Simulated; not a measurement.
# GaS (R-3m): refractive index against wavelength

The refractive index of GaS (R-3m) along x below the direct gap (1.68 eV on the mesh) is read from one computed spectrum, n = √(Re ε). x, y and z are the Cartesian axes of the input cell.

The structure is trigonal, space group R-3m (No. 166). Conventional cell: a = 3.604 Å, b = 3.604 Å, c = 23.968 Å, α = 90.00°, β = 90.00°, γ = 120.00°. Around Ga on site c lie 3 S at 2.34 Å and 1 Ga at 2.44 Å. Around S on site c lie 3 Ga at 2.34 Å.

Method: PBE, independent particles, k-mesh 10×10×10 with interpolation inside its cells, Gaussian parameter 0.2 eV.

Launch of the response step: `dft run input.yaml --threads 2 --pin off --max-ram 5120MiB --backend cpu --events-out ev --progress --plain --runs-dir out`. The run took 23.6 min, on 2 threads of Arm Neoverse N1, with other jobs on the host.

```tsv
wavelength (nm)	photon energy E (eV)	n
3000	0.413	2.6768
2000	0.620	2.6857
1550	0.800	?
1310	0.946	2.7077
1064	1.165	2.7284
```

In the single-oscillator model n² − 1 = E₀E_d/(E₀² − E²), so 1/(n² − 1) = E₀/E_d − E²/(E₀E_d) is linear in E².

Working, on the rows shown:

| x = E² (eV²) | y = 1/(n² − 1) |
| --- | --- |
| 0.170801 | 0.162199 |
| 0.384302 | 0.160953 |
| 0.895757 | 0.157937 |
| 1.35784 | 0.155179 |

Means: x̄ = 0.70218, ȳ = 0.15907. Σ(x − x̄)(y − ȳ) = -0.005032, Σ(x − x̄)² = 0.8508. Slope = -0.005032 / 0.8508 = -0.005914; intercept = ȳ − slope · x̄ = 0.16322. Turned back into n, the line misses the rows shown by at most 0.00011.

Task: Fill in the last column of the withheld row.

Result: At x = 0.63984 the line gives y = 0.15944, that is 2.6967. The run gave 2.6965, so the interpolation is off by 0.00019, 0.4 % of the range in the table.

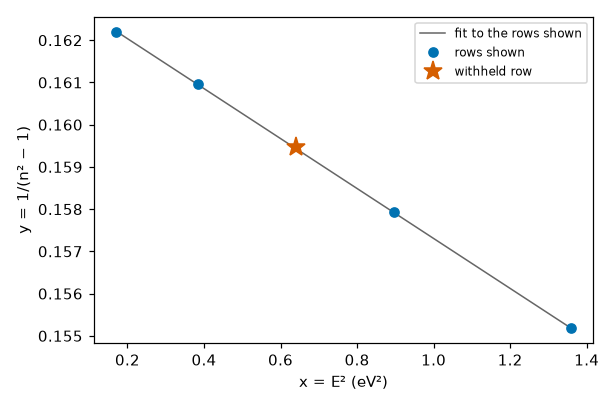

Refitted with all rows, the slope is -0.005916 and the intercept 0.16323. These give E₀ = √(intercept/−slope) = 5.25 eV and E_d = E₀/intercept = 32.2 eV; E₀ is 3.1 times the direct gap. The electronic limit at long wavelengths, without lattice vibrations, is n = √(1 + 1/intercept) = 2.670. Excitons are left out and so are local fields; PBE gaps are as a rule too small. Spin-orbit coupling is left out.

[Logs are printed without paths, hosts, clocks, repeated set-up lines and the standing remarks that a program may print on its own settings, such as how far it seeks lower states.]
